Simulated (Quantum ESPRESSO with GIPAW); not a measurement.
# Chemical-shift anisotropy of ¹⁹F in K₂NaYF₆

K₂NaYF₆ in the cubic space group Fm3̄m. The magnetic shielding tensors come from a GIPAW calculation (PBEsol, Quantum ESPRESSO), after the atoms had been relaxed in the given cell. Shifts (zero: CFCl₃) follow from the shieldings by a line fitted to 14 measured values of other solids, which scatter about it by 7.1 ppm. The plot shows what the F site would give in a powder that doesn't spin, from the shielding tensor alone; couplings to other nuclei are left out, and 2.4 ppm of broadening is added. The tensor is scaled by the slope of the line, as the shift is.

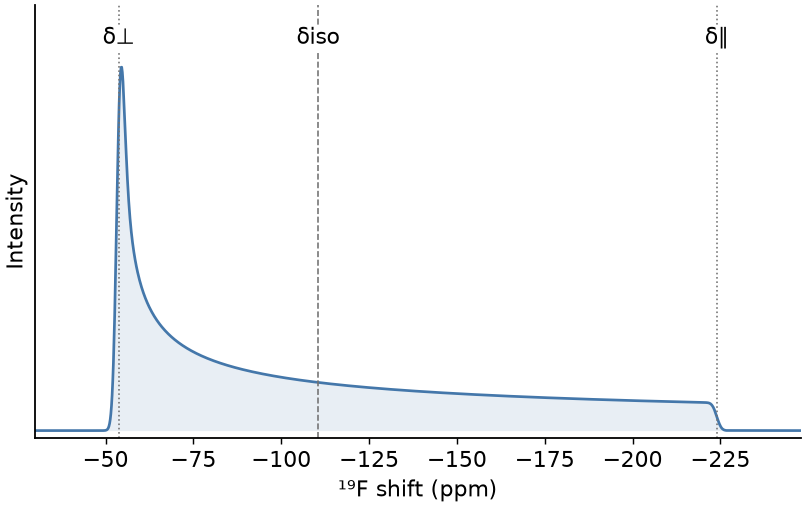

Each F atom has one Y, one Na and four K at 2.16 to 3.15 Å. Two of the three principal shifts coincide, so the pattern has one high edge at δ⊥ = −53.7 ppm, where the field lies across the unique axis, and runs out at δ∥ = −224.0 ppm, where it lies along it. Far more crystallites have the axis across the field than along it, which is why the edge at δ⊥ is the high one. The span is 170.3 ppm; the mean of the three, −110.5 ppm, is where the line stands under fast magic-angle spinning. Whether K₂NaYF₆ takes this structure at room conditions isn't tested here.

Measured cost of this study's runs, whether or not they are used above (PBEsol, K2NaYF6, 10 atoms, k-mesh 3×3×3, cutoff 75 Ry), all on 4 MPI ranks of Arm Neoverse V1, shared host:

| program | run | wall time |
| --- | --- | --- |
| Quantum ESPRESSO | SCF | 48 s |
| Quantum ESPRESSO's gipaw.x | NMR shieldings | 7.3 min |

Each time is that of one step. Some steps read the files of earlier runs, which need not all be listed here.

[This study's Quantum ESPRESSO runs used a patched development version (8.0dev).]
